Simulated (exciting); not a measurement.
# The F K absorption edge of BaF₂, electron and core hole interacting

Frankdicksonite (BaF₂), cubic, space group Fm3̄m (No. 225), with a = 6.200 Å. The absorbing F atom has four Ba at 2.68 Å and six F at 3.10 Å as nearest neighbours. The all-electron program exciting solved the Bethe–Salpeter equation for the F K edge on LDA bands, with 34 empty bands on 4 × 4 × 4 k-points and a Lorentzian half width of 0.45 eV. One curve leaves out the interaction between the excited electron and the core hole.

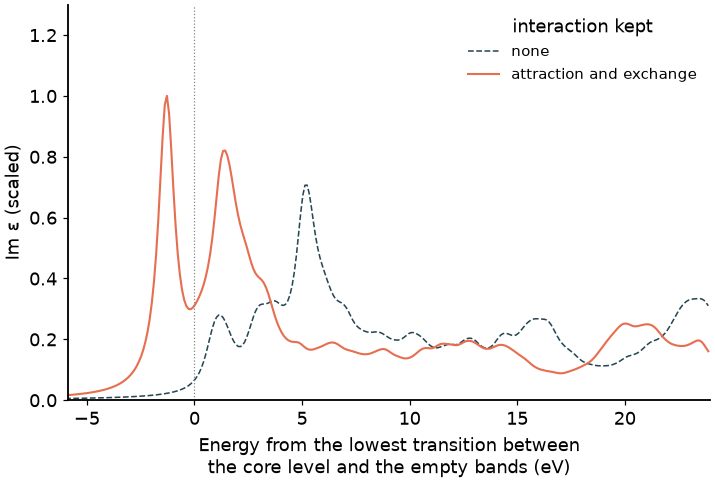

In the range drawn the curve without any interaction is highest at 5.2 eV, the one with the full interaction at −1.3 eV. Of the absorption drawn, the part below 3 eV rises from 12 to 45 %: the attraction between the electron and the hole moves weight down. The maximum at −1.3 eV lies under the onset: there the electron is bound to the core hole. On 64 k-points such energies aren't converged. Leaving out the exchange part of the interaction changes the curve by at most 5 % of its height. Small wiggles at higher energy come partly from the coarse mesh. The computed onset is no measured edge energy, so only energy differences are shown.

Wall times in the study that this comes from, which may hold more runs than are used here (exciting, LDA, LAPW, BaF2, 3 atoms, k-mesh 4×4×4), on shared hosts:

| run | empty bands | hardware | runs | wall time |
| --- | --- | --- | --- | --- |
| SCF | – | 2 MPI ranks of Arm Neoverse N1 | 2 | 30 s to 1.9 min each |
| core-level BSE | 34 | 2 MPI ranks of Arm Neoverse N1 | 1 | 35 min |
| independent-particle core spectrum, from stored matrix elements | 34 | 2 threads of Arm Neoverse N1 | 1 | 3 s |
| core-level BSE without exchange, from stored matrix elements | 34 | 2 threads of Arm Neoverse N1 | 1 | 1.8 min |

Each time is that of one step. Some steps read the files of earlier runs, which need not all be listed here.
